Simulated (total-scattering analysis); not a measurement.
# Liquid dimethylformamide at different temperatures

The plot shows two simulated samples of liquid dimethylformamide that differ in temperature. The method: classical molecular dynamics, MMFF94 bonds, angles, torsions, charges and radii (Halgren, J. Comput. Chem. 17, 490 (1996)) in harmonic and 12-6 forms. Each curve is an average over some 8 ps.

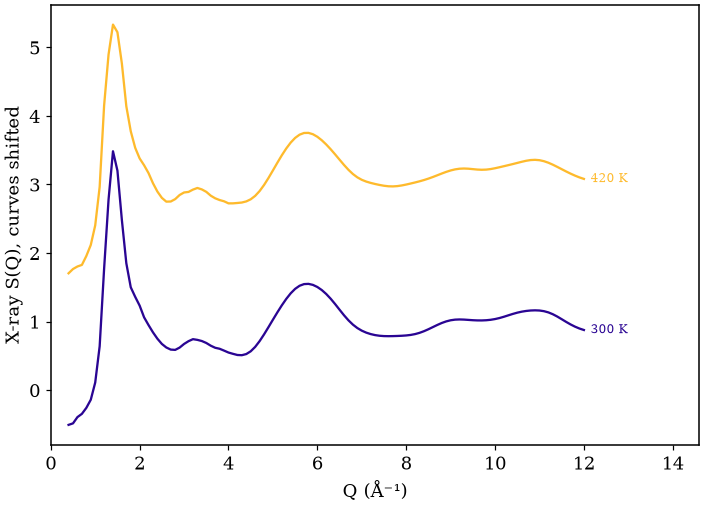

| temperature (K) | density (g/cm³) | highest peak of S(Q) (Å⁻¹) | S there |
| --- | --- | --- | --- |
| 300 | 0.95 | 1.42 | 3.50 |
| 420 | 0.95 | 1.43 | 3.17 |

On cooling from 420 to 300 K the highest peak of S(Q) grows from 3.17 to 3.50: the colder the sample, the sharper its local order. The volume was kept fixed, so the density says nothing about thermal expansion. S(Q) may fall below zero in this (Faber–Ziman) form, because a smooth part from the difference between the atoms, ⟨f²⟩ − ⟨f⟩², is taken off first.

Run time: 2.9 min on 1 thread of Arm Neoverse V1, shared host (LAMMPS, dynamics of 48300 steps in all, H7C3NO, 900 atoms).

[The MMFF94 radii named for the starting cell were scaled by 0.96; in molecules described by MMFF94, hydrogen bound to N, O or S took a small fixed 12-6 site in their place.]
